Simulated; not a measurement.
# C_N (0) in a 54-atom cell of AlN (F-43m)

One charge state (0) of a substitutional impurity in AlN (F-43m), run in a cell of 54 host atoms with 1 N taken out and 1 C put in.

Program: an electronic-structure code. Level of theory: plane-wave PAW DFT, r2SCAN; relaxation and single points of a defect supercell. Results are calculated unless marked as measured.

## Step 1: Set-up

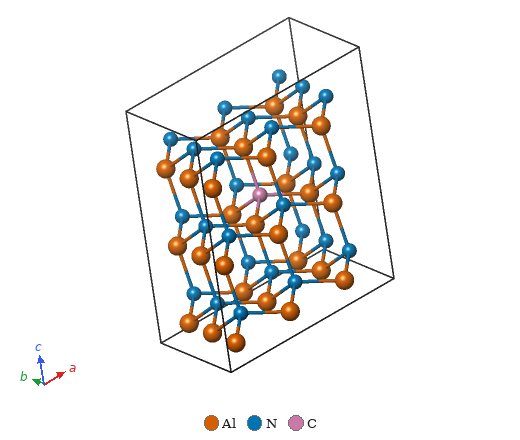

Start, viewed slightly off an axis; aluminium orange, nitrogen blue, carbon pink.

The cell holds 54 atoms: 27 Al, 26 N and 1 C. Its edges and angles: a = 9.269 Å, b = 9.269 Å, c = 9.269 Å, α = 60.0°, β = 60.0°, γ = 60.0°. It derives from AlN (space group F-43m). Nearest the centre at fractional (0.417, 0.417, 0.417): C28 at 0.00 Å, Al29 at 1.89 Å, Al45 at 1.89 Å, Al33 at 1.89 Å, Al27 at 1.89 Å, N30 at 3.09 Å, N24 at 3.09 Å, N12 at 3.09 Å.

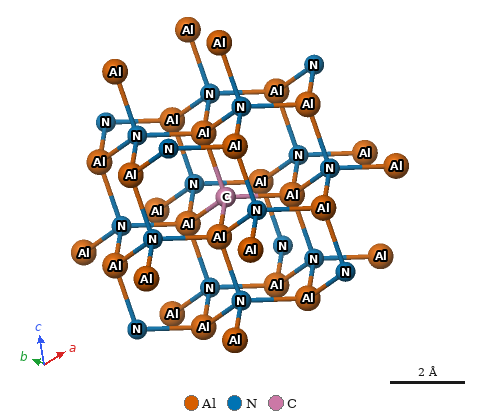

The atoms within 5 Å of the centre.

Coordinates:

```xyz
54
Lattice="0.0000 6.5542 6.5542 6.5542 0.0000 6.5542 6.5542 6.5542 0.0000" Properties=species:S:1:pos:R:3 pbc="T T T"
Al    0.0000    0.0000    0.0000
N     1.0924    1.0924    1.0924
Al    2.1847    2.1847    0.0000
N     3.2771    3.2771    1.0924
Al    4.3695    4.3695    0.0000
N     5.4618    5.4618    1.0924
Al    2.1847    0.0000    2.1847
N     3.2771    1.0924    3.2771
Al    4.3695    2.1847    2.1847
N     5.4618    3.2771    3.2771
Al    6.5542    4.3695    2.1847
N     7.6466    5.4618    3.2771
Al    4.3695    0.0000    4.3695
N     5.4618    1.0924    5.4618
Al    6.5542    2.1847    4.3695
N     7.6466    3.2771    5.4618
Al    8.7389    4.3695    4.3695
N     9.8313    5.4618    5.4618
Al    0.0000    2.1847    2.1847
N     1.0924    3.2771    3.2771
Al    2.1847    4.3695    2.1847
N     3.2771    5.4618    3.2771
Al    4.3695    6.5542    2.1847
N     5.4618    7.6466    3.2771
Al    2.1847    2.1847    4.3695
N     3.2771    3.2771    5.4618
Al    4.3695    4.3695    4.3695
C     5.4618    5.4618    5.4618
Al    6.5542    6.5542    4.3695
N     7.6466    7.6466    5.4618
Al    4.3695    2.1847    6.5542
N     5.4618    3.2771    7.6466
Al    6.5542    4.3695    6.5542
N     7.6466    5.4618    7.6466
Al    8.7389    6.5542    6.5542
N     9.8313    7.6466    7.6466
Al    0.0000    4.3695    4.3695
N     1.0924    5.4618    5.4618
Al    2.1847    6.5542    4.3695
N     3.2771    7.6466    5.4618
Al    4.3695    8.7389    4.3695
N     5.4618    9.8313    5.4618
Al    2.1847    4.3695    6.5542
N     3.2771    5.4618    7.6466
Al    4.3695    6.5542    6.5542
N     5.4618    7.6466    7.6466
Al    6.5542    8.7389    6.5542
N     7.6466    9.8313    7.6466
Al    4.3695    4.3695    8.7389
N     5.4618    5.4618    9.8313
Al    6.5542    6.5542    8.7389
N     7.6466    7.6466    9.8313
Al    8.7389    8.7389    8.7389
N     9.8313    9.8313    9.8313
```

Known beforehand: the electronic dielectric constant, 4.64, and the static one, 8.51, computed on the host (DFPT, PBEsol, on the r2SCAN cell), and a cell off the functional's own equilibrium shifts the ionic part.

The cell's shortest repeat is 9.3 Å.

The total moment is held at 1 μB.

## Step 2: Geometry, r2SCAN

Random displacements of about 0.05 Å break the site symmetry at the start, so that the relaxation can reach a distorted minimum if there is one. Forces are taken at one point at (¼, ¼, ¼). The electron count is odd, so at least one spin is unpaired; this run locks the moment at 1 μB.

q0_M1.relax/input.yaml reads:

```yaml
crystal:
  lattice:
    - [0.0, 2.18472995, 2.18472995]
    - [2.18472995, 0.0, 2.18472995]
    - [2.18472995, 2.18472995, 0.0]
  atoms:
    - { symbol: Al, position: [0.0, 0.0, 0.0] }
    - { symbol: "N", position: [0.25, 0.25, 0.25] }
  supercell: [3, 3, 3]
  defects: [{ substitution: { at: 27, symbol: C } }]
basis:
  ecutwfc: 500
  xc_grid: 2
hamiltonian:
  xc: r2scan
  pseudopotentials: { kind: paw, paw: { folder: soft_1 } }
kpoints:
  mp_grid: { grid: [1, 1, 1], shift: [0.25, 0.25, 0.25] }
magnetization:
  spin_polarized: true
  initial_magnetization: 1
  spin_locking: { lock_magnetization: hard }
scf:
  occupations: { method: fixed }
  max_iter: 80
output:
  forces: true
  charged_corrections: { epsilon: 4.64, static_epsilon: 8.51 }
relax:
  f_tol: 0.02
  max_steps: 80
  random_displacement: { amplitude: 0.05, seed: 8933 }
checkpoint:
  write: "../q0_M1.relax.run"
  compress: false
  write_wavefunctions: true
  write_every: 100000
```

The run is started by

```bash
dft run input.yaml --threads 4 --pin off --max-ram 7536MiB --backend cpu --events-out ev --progress --plain --runs-dir out
```

Numbers of over 12 decimals in the logs are rounded to 6 here.

The log of the run:

```text
[... repeated set-up lines and file paths are left out, and long positions are rounded to six places ...]
Warning: This run holds its total moment fixed (magnetization.spin_locking.lock_magnetization: hard) and mixes its density by anderson or broyden (scf.mixing.algorithm, typed or taken by auto). [...]
Engine: dft, aarch64-unknown-linux-gnu
Pseudopotentials: kind: paw
Pseudopotential: Al, paw, valence charge 3, recommended cutoff 500 eV (meta_gga), soft_1/Al.paw
Pseudopotential: N, paw, valence charge 5, recommended cutoff 500 eV (meta_gga), soft_1/N.paw
Pseudopotential: C, paw, valence charge 4, recommended cutoff 500 eV (meta_gga), soft_1/C.paw
Functional definition: r2SCAN
  parameter k0 = 0.174
  parameter k1 = 0.065
  parameter a1 = 4.9479
  exchange = r2scan_x(k0 = k0, k1 = k1, a1 = a1)
  correlation = r2scan_c
Crystal: 54 atoms, lattice volume = 563.102 Å³
Basis set: ecut = 500 eV, 14331 PW (Γ), exchange–correlation on 144×144×144 points (8 copies of the dense FFT grid, shifted against one another)
Bands: 162, of which v1, the nominal top of the filled ones, is band 108 counted from 1 (107 counted from 0)
Symmetry: 1 space group operations
k-points: 1
Non-local potential: Al, projectors of the file, l = 0: 2, l = 1: 2, l = 2: 1
Non-local potential: N, projectors of the file, l = 0: 2, l = 1: 2, l = 2: 1
Non-local potential: C, projectors of the file, l = 0: 2, l = 1: 2, l = 2: 1
PAW form: soft (Blöchl's): semilocal exchange-correlation on the pseudo side does not see the compensation charge
PAW frozen core: Al, regenerated for the run's functional (the file was generated under x = pbe(κ = 0.804, μ = 0.219515), c = pbe(β = 0.066725))
PAW frozen core: N, regenerated for the run's functional (the file was generated under x = pbe(κ = 0.804, μ = 0.219515), c = pbe(β = 0.066725))
PAW frozen core: C, regenerated for the run's functional (the file was generated under x = pbe(κ = 0.804, μ = 0.219515), c = pbe(β = 0.066725))
PAW one-centre angular grid: Al, 302 points (default); XC on 160 Gauss nodes
PAW one-centre angular grid: N, 302 points (default); XC on 160 Gauss nodes
PAW one-centre angular grid: C, 302 points (default); XC on 219 of its mesh's 2255 points in the sphere
Initial density: superposition of atomic densities (chi_scale 0.1, normalization cell, long waves kept (reshape's long-wave potential 0.21 eV rms))
Starting moments: Σ|m| = 1 μB on 54 of 54 sites
Initial wavefunctions: pseudopotential atomic-orbital guess
Functional: x = r2scan, c = r2scan; τ floored in thin density (d = 2e-4 eV/Å³)
SCF iter   1: F=—  HF=-24955.863050 eV  |F-HF|=—  |Δ(HF+E_count)|=         —  Δρ=6.87e-2 (↑6.87e-2 ↓6.75e-2)  dr2=1.36e2  dr2_τ=3.72e0  dr2_m=8.51e-2  M=1.000 μB ∫|m|=1.005 μB  β_m=1.20  ethr=3.10e-3  ⟨swp⟩=5.0  Hψ=1068  notcnv=0  defer=102
preconditioner: auto → Resta (q_TF=auto, 2.324 Å⁻¹)  ε∞=3.3  [insulator: Δε(μ)=0.069 eV  Ē_g=15.118 eV  n_scr=112 (ndim 8)  ℏωp=22.9 eV  f_vac=0.000  ε∞_Penn≈3.3]
spin=Collinear: Resta preconditioning applied to the charge; magnetization (m = ρ↑ − ρ↓) channel mixes plain (no charge-response kernel on spin).
SCF iter   2: F=—  HF=-24929.181686 eV  |F-HF|=—  |Δ(HF+E_count)|=    2.67e1  Δρ=3.59e-2 (↑3.59e-2 ↓3.57e-2)  dr2=3.79e1  dr2_τ=2.90e-1  dr2_m=5.28e-2  M=1.000 μB ∫|m|=1.180 μB  β_m=1.20  ethr=3.10e-3  ⟨swp⟩=3.0  Hψ=572  notcnv=0  defer=101  κ⁻¹=1.0e0(r=1)
SCF iter   3: F=—  HF=-24924.858293 eV  |F-HF|=—  |Δ(HF+E_count)|=    4.32e0  Δρ=1.88e-2 (↑1.78e-2 ↓1.88e-2)  dr2=4.91e0  dr2_τ=5.37e-2  dr2_m=6.66e-2  M=1.000 μB ∫|m|=1.220 μB  β_m=1.20  ethr=3.10e-3  ⟨swp⟩=3.0  Hψ=453  notcnv=0  defer=102  κ⁻¹=7.7e-2(r=2)
SCF iter   4: F=—  HF=-24925.402653 eV  |F-HF|=—  |Δ(HF+E_count)|=   5.44e-1  Δρ=1.29e-2 (↑1.29e-2 ↓1.29e-2)  dr2=2.17e0  dr2_τ=2.62e-2  dr2_m=1.91e-3  M=1.000 μB ∫|m|=1.182 μB  β_m=1.20  ethr=2.28e-3  ⟨swp⟩=2.0  Hψ=506  notcnv=0  defer=103  κ⁻¹=8.8e-3(r=3)
SCF iter   5: F=—  HF=-24925.562265 eV  |F-HF|=—  |Δ(HF+E_count)|=   1.60e-1  Δρ=4.07e-3 (↑3.94e-3 ↓4.07e-3)  dr2=2.05e-1  dr2_τ=4.72e-3  dr2_m=6.04e-3  M=1.000 μB ∫|m|=1.195 μB  β_m=1.20  ethr=1.01e-3  ⟨swp⟩=2.5  Hψ=394  notcnv=0  defer=104  κ⁻¹=2.3e-3(r=4)
SCF iter   6: F=—  HF=-24925.605534 eV  |F-HF|=—  |Δ(HF+E_count)|=   4.33e-2  Δρ=1.87e-3 (↑1.54e-3 ↓1.87e-3)  dr2=5.32e-2  dr2_τ=6.03e-4  dr2_m=9.16e-4  M=1.000 μB ∫|m|=1.173 μB  β_m=1.20  ethr=9.52e-5  ⟨swp⟩=2.0  Hψ=507  notcnv=0  defer=105  κ⁻¹=5.0e-4(r=5)
SCF iter   7: F=—  HF=-24925.608379 eV  |F-HF|=—  |Δ(HF+E_count)|=   2.85e-3  Δρ=6.36e-4 (↑6.36e-4 ↓6.18e-4)  dr2=5.21e-3  dr2_τ=1.00e-4  dr2_m=1.76e-4  M=1.000 μB ∫|m|=1.166 μB  β_m=1.20  ethr=2.47e-5  ⟨swp⟩=3.0  Hψ=393  notcnv=0  defer=105  κ⁻¹=1.2e-4(r=6)
SCF iter   8: F=—  HF=-24925.609940 eV  |F-HF|=—  |Δ(HF+E_count)|=   1.56e-3  Δρ=4.37e-4 (↑3.97e-4 ↓4.37e-4)  dr2=2.29e-3  dr2_τ=3.17e-5  dr2_m=3.45e-5  M=1.000 μB ∫|m|=1.165 μB  β_m=1.20  ethr=2.42e-6  ⟨swp⟩=2.0  Hψ=391  notcnv=0  defer=105  κ⁻¹=1.0e-5(r=7)
SCF iter   9: F=—  HF=-24925.610410 eV  |F-HF|=—  |Δ(HF+E_count)|=   4.70e-4  Δρ=2.91e-4 (↑2.23e-4 ↓2.91e-4)  dr2=9.09e-4  dr2_τ=8.03e-6  dr2_m=2.01e-5  M=1.000 μB ∫|m|=1.165 μB  β_m=1.20  ethr=1.06e-6  ⟨swp⟩=2.0  Hψ=391  notcnv=0  defer=105  κ⁻¹=3.1e-6(r=8)
SCF iter  10: F=—  HF=-24925.610693 eV  |F-HF|=—  |Δ(HF+E_count)|=   2.83e-4  Δρ=2.48e-4 (↑1.29e-4 ↓2.48e-4)  dr2=6.18e-4  dr2_τ=1.46e-6  dr2_m=2.22e-5  M=1.000 μB ∫|m|=1.165 μB  β_m=1.20  ethr=4.23e-7  ⟨swp⟩=2.0  Hψ=391  notcnv=0  defer=105  κ⁻¹=1.9e-6(r=8)
SCF iter  11: F=—  HF=-24925.610760 eV  |F-HF|=—  |Δ(HF+E_count)|=   6.68e-5  Δρ=2.65e-4 (↑1.29e-4 ↓2.65e-4)  dr2=6.84e-4  dr2_τ=1.29e-6  dr2_m=2.66e-5  M=1.000 μB ∫|m|=1.165 μB  β_m=1.20  ethr=2.87e-7  ⟨swp⟩=2.0  Hψ=388  notcnv=0  defer=105  κ⁻¹=1.6e-6(r=8)
SCF iter  12: F=—  HF=-24925.610532 eV  |F-HF|=—  |Δ(HF+E_count)|=   2.28e-4  Δρ=1.69e-4 (↑9.60e-5 ↓1.69e-4)  dr2=3.07e-4  dr2_τ=1.36e-6  dr2_m=1.17e-5  M=1.000 μB ∫|m|=1.165 μB  β_m=1.20  ethr=2.87e-7  ⟨swp⟩=3.0  Hψ=512  notcnv=0  defer=105  κ⁻¹=9.9e-7(r=8)
SCF iter  13: F=—  HF=-24925.610413 eV  |F-HF|=—  |Δ(HF+E_count)|=   1.19e-4  Δρ=8.93e-5 (↑6.28e-5 ↓8.93e-5)  dr2=8.32e-5  dr2_τ=9.61e-7  dr2_m=4.74e-6  M=1.000 μB ∫|m|=1.165 μB  β_m=1.20  ethr=1.43e-7  ⟨swp⟩=3.0  Hψ=654  notcnv=0  defer=105  κ⁻¹=9.3e-2(r=7)
SCF iter  14: F=—  HF=-24925.610458 eV  |F-HF|=—  |Δ(HF+E_count)|=   4.55e-5  Δρ=1.10e-4 (↑6.37e-5 ↓1.10e-4)  dr2=1.15e-4  dr2_τ=6.34e-7  dr2_m=6.65e-6  M=1.000 μB ∫|m|=1.164 μB  β_m=1.20  ethr=3.87e-8  ⟨swp⟩=3.0  Hψ=603  notcnv=0  defer=105  κ⁻¹=7.5e-2(r=7)
[...]
relax step   2: F+E_penalty+E_count = -24926.79502542 eV  Δ(F+E_penalty+E_count) = -1.169e0 eV  max|allowed force component| = 1.170e0 eV/Å  Δτ_max = 0.0750 Å  (8 SCF iters, dr2 threshold 1.00e-4 eV, accepted)
relax step   3: F+E_penalty+E_count = -24926.91237050 eV  Δ(F+E_penalty+E_count) = -1.173e-1 eV  max|allowed force component| = 1.864e0 eV/Å  Δτ_max = 0.2000 Å  (8 SCF iters, dr2 threshold 8.56e-5 eV, accepted)
relax step   4: F+E_penalty+E_count = -24927.22099024 eV  Δ(F+E_penalty+E_count) = -3.086e-1 eV  max|allowed force component| = 2.576e-1 eV/Å  Δτ_max = 0.1915 Å  (9 SCF iters, dr2 threshold 1.00e-4 eV, accepted)
relax step   5: F+E_penalty+E_count = -24927.23152080 eV  Δ(F+E_penalty+E_count) = -1.053e-2 eV  max|allowed force component| = 3.608e-2 eV/Å  Δτ_max = 0.0162 Å  (7 SCF iters, dr2 threshold 4.15e-6 eV, accepted)
relax step   6: F+E_penalty+E_count = -24927.23194162 eV  Δ(F+E_penalty+E_count) = -4.208e-4 eV  max|allowed force component| = 1.740e-2 eV/Å  Δτ_max = 0.0026 Å  (8 SCF iters, accepted)
relax step   7: F+E_penalty+E_count = -24927.23200668 eV  Δ(F+E_penalty+E_count) = -6.506e-5 eV  max|allowed force component| = 1.019e-2 eV/Å  Δτ_max = 0.0014 Å  (8 SCF iters, accepted)
relax step   8: F+E_penalty+E_count = -24927.23206405 eV  Δ(F+E_penalty+E_count) = -5.737e-5 eV  max|allowed force component| = 1.141e-2 eV/Å  Δτ_max = 0.0020 Å  (8 SCF iters, accepted)
relax step   9: F+E_penalty+E_count = -24927.23219203 eV  Δ(F+E_penalty+E_count) = -1.280e-4 eV  max|allowed force component| = 1.427e-2 eV/Å  Δτ_max = 0.0055 Å  (9 SCF iters, accepted)
relax step  10: F+E_penalty+E_count = -24927.23235348 eV  Δ(F+E_penalty+E_count) = -1.615e-4 eV  max|allowed force component| = 2.443e-2 eV/Å  Δτ_max = 0.0099 Å  (10 SCF iters, accepted)
relax step  11: F+E_penalty+E_count = -24927.23244836 eV  Δ(F+E_penalty+E_count) = -9.488e-5 eV  max|allowed force component| = 1.030e-2 eV/Å  Δτ_max = 0.0056 Å  (8 SCF iters, dr2 threshold 5.97e-7 eV, accepted)
iter 1 solved again at ethr=6.23e-11 eV; its pass at ethr=3.10e-3 eV (dr2=1.34e-7 eV) is discarded
SCF iter   1: F=—  HF=-24927.232448 eV  |F-HF|=—  |Δ(HF+E_count)|=         —  Δρ=2.91e-6 (↑2.86e-6 ↓2.91e-6)  dr2=1.34e-7  dr2_τ=1.20e-9  dr2_m=1.15e-9  M=1.000 μB ∫|m|=1.164 μB  β_m=1.20  ethr=6.23e-11  ⟨swp⟩=1.0  Hψ=764  notcnv=0  defer=94
SCF iter   2: F=-24927.232448 eV  HF=-24927.232448 eV  |F-HF|=2.17e-8  |Δ(HF+E_count)|=   2.00e-8  Δρ=2.19e-6 (↑2.11e-6 ↓2.19e-6)  dr2=7.29e-8  dr2_τ=4.58e-10  dr2_m=8.73e-11  M=1.000 μB ∫|m|=1.164 μB  ethr=4.65e-11  ⟨swp⟩=1.5  Hψ=725  notcnv=0
SCF 12 converged in 2 iterations: F = -24927.232448 eV  dr2 = 7.29e-8
relax step  12: F+E_penalty+E_count = -24927.23244838 eV  Δ(F+E_penalty+E_count) = -1.707e-8 eV  max|allowed force component| = 1.027e-2 eV/Å  Δτ_max = 0.0000 Å  (2 SCF iters, accepted)
NSCF: frozen V_eff on 1 k-points
the band table was solved once a step of the walk had ended and its energy, with any forces and stress, was formed, with the checks that follow a solve (1865 applications of the Hamiltonian). They found nothing against the state; [...]
iter 1 solved again at ethr=3.39e-11 eV; its pass at ethr=3.10e-3 eV (dr2=7.29e-8 eV) is discarded
SCF iter   1: F=—  HF=-24927.232448 eV  |F-HF|=—  |Δ(HF+E_count)|=         —  Δρ=2.19e-6 (↑2.11e-6 ↓2.19e-6)  dr2=7.29e-8  dr2_τ=4.57e-10  dr2_m=8.73e-11  M=1.000 μB ∫|m|=1.164 μB  β_m=1.20  ethr=3.39e-11  ⟨swp⟩=1.0  Hψ=906  notcnv=0
SCF iter   2: F=-24927.232448 eV  HF=-24927.232448 eV  |F-HF|=1.50e-8  |Δ(HF+E_count)|=   1.22e-8  Δρ=1.70e-6 (↑1.62e-6 ↓1.70e-6)  dr2=4.31e-8  dr2_τ=2.45e-10  dr2_m=3.46e-11  M=1.000 μB ∫|m|=1.164 μB  ethr=3.39e-11  ⟨swp⟩=2.5  Hψ=548  notcnv=0
SCF 13 converged in 2 iterations: F = -24927.232448 eV  dr2 = 4.31e-8
NSCF: frozen V_eff on 1 k-points
the band table was solved once a step of the walk had ended and its energy, with any forces and stress, was formed, with the checks that follow a solve (1282 applications of the Hamiltonian). They found nothing against the state; [...]
SCF converged after 2 iterations
Stability not checked: this state was not tested for a lower state beside it, because the mixer in use, unlike msr1, does not test its closes by its own steps (another_mixer; see scf.mixing.algorithm and scf.lower_state_search)
Magnetization: 1.0000 μB (108.0000 up, 107.0000 down)
Absolute magnetization: 1.1667 μB (∫|ρ↑−ρ↓|, with the PAW one-centre terms)
Spin contamination: 0.0063 ħ² per cell (⟨S²⟩ above its minimum at these occupations)
Per-site moments (μB) at R_I (Å): [(2.1277588793368356e-6, 0.779451), (-0.000956446, 0.775874), (0.000402144, 0.771018), [... 51 left out ...]
Free energy (F): -24927.232448 eV
Harris-Foulkes:  -24927.232448 eV  (|F-HF|=1.50e-8)
Internal energy: -24927.232448 eV  (E = F + TS)
E sigma→0 (E₀):  -24927.232448 eV
Fermi energy:    7.410289 (↑ 7.236565, ↓ 7.410289) eV
--- Per-component energies (eV) ---
  E_band       = 324.137933
  E_kinetic    = 4226.572492
  E_local      = -5584.265886  (includes V_loc(G=0)·N_el)
  E_nonlocal   = 1166.317682
  E_hartree    = 2081.148676
  E_xc         = -2587.528920
  E_vxc        = -3162.134929  (∫ρ·V_xc dr)
  E_paw        = -16307.492350  (= ΣΔE_a)
  E_vpaw       = -652.403622  (= ΣTr[D̂ρ^β])
  E_aug_tail   = -0.000209  (compensation charges beyond the density's cutoff)
  E_vtau       = 167.755073  (kinetic-family band-sum trace: ∫τ·v_τ [+ j·A + Jᵃ·Aᵃ] dr)
  E_ewald      = -7919.567557
  E_core_change = -2.416377  (= ΣΔE_core)
  E_smearing   = -0.000000  (= −TS)
  E_closure    = 0.000000  (closes the sum)
  Σ components = -24927.232448   (vs F -24927.232448, Δ=0.00e0)
--- Forces (eV/Å), atoms counted from 1 ---
  atom   1  Al     0.00108269    -0.00011981     0.00069654
  atom   2  N      0.00298681     0.00188933    -0.00443617
  [... 9 atoms left out ...]
  atom  12  N      0.00576707    -0.00129054    -0.00672235
  [... 3 atoms left out ...]
  atom  16  N     -0.00391179     0.00274850    -0.00227300
  [... 10 atoms left out ...]
  atom  27  Al    -0.00228517    -0.00629726     0.01022436
  atom  28  C     -0.00846836     0.00191248     0.00108248
  atom  29  Al     0.00443806     0.00371475     0.00966341
  atom  30  N      0.00604665     0.00289564    -0.00263489
  [... 2 atoms left out ...]
  atom  33  Al    -0.00670967    -0.00604085     0.00500210
  atom  34  N     -0.00501770     0.00032032    -0.00126423
  [... 10 atoms left out ...]
  atom  45  Al     0.00502203    -0.00645264    -0.00181473
  atom  46  N     -0.00187961    -0.00573826    -0.00069413
  [... 8 atoms left out ...]
  max |Σ_I F_I| component: 1.83e-3 eV/Å
--- Band table (eV) ---
  k-point 0 ↑: bands = ["-8.9115", "-8.1815", "-7.8042", "-7.7920", [... 154 left out ...] "17.9249", "18.0523", "18.6777", "18.7525"]
  k-point 0 ↓: bands = ["-8.8939", "-8.1627", "-7.7759", "-7.7651", [... 154 left out ...] "18.0318", "18.1086", "18.6871", "18.7710"]
--- Relaxed structure (12 steps of the walk, 12 accepted, 0 SCFs on fresh bases) ---
  F+E_penalty+E_count = -24927.23244838 eV   max|allowed force component| = 1.027e-2 eV/Å
  atoms:
    - { symbol: Al, position: [8.887116705547672e-5, 0.000128, -0.000286] }
    - { symbol: N, position: [0.084639, 0.083296, 0.082775] }
    [... 9 atoms left out ...]
    - { symbol: N, position: [0.080950, 0.418833, 0.750907] }
    [... 3 atoms left out ...]
    - { symbol: N, position: [0.080740, 0.751614, 0.418388] }
    [... 10 atoms left out ...]
    - { symbol: Al, position: [0.331547, 0.329834, 0.329531] }
    - { symbol: C, position: [0.422816, 0.411686, 0.410750] }
    - { symbol: Al, position: [0.328324, 0.338901, 0.671830] }
    - { symbol: N, position: [0.417136, 0.418813, 0.751028] }
    [... 2 atoms left out ...]
    - { symbol: Al, position: [0.328113, 0.672339, 0.338688] }
    - { symbol: N, position: [0.417053, 0.751688, 0.418367] }
    [... 10 atoms left out ...]
    - { symbol: Al, position: [0.676463, 0.329699, 0.329556] }
    - { symbol: N, position: [0.753872, 0.416385, 0.416002] }
    [... 8 atoms left out ...]
```

Run time: 5.7 min. Hardware: 4 threads of Arm Neoverse V1, shared host; peak memory 1.8 GiB; 22 min of CPU time.

(Part 1 of 2 ends here.)

[Logs are printed without paths, hosts, clocks, repeated set-up lines and the standing remarks that a program may print on its own settings, such as how far it seeks lower states.]

[Hosts, paths, dates, database ids (printed as entryN), source tags and the programs' standing remarks are cut or masked in the printed files.]

[A defect's name tells the site on which it was built; relaxed atoms can leave that site.]

[For some hosts the program warned that the k-mesh of the response run may be too coarse for force constants and the static dielectric constant; such warnings are not shown here.]
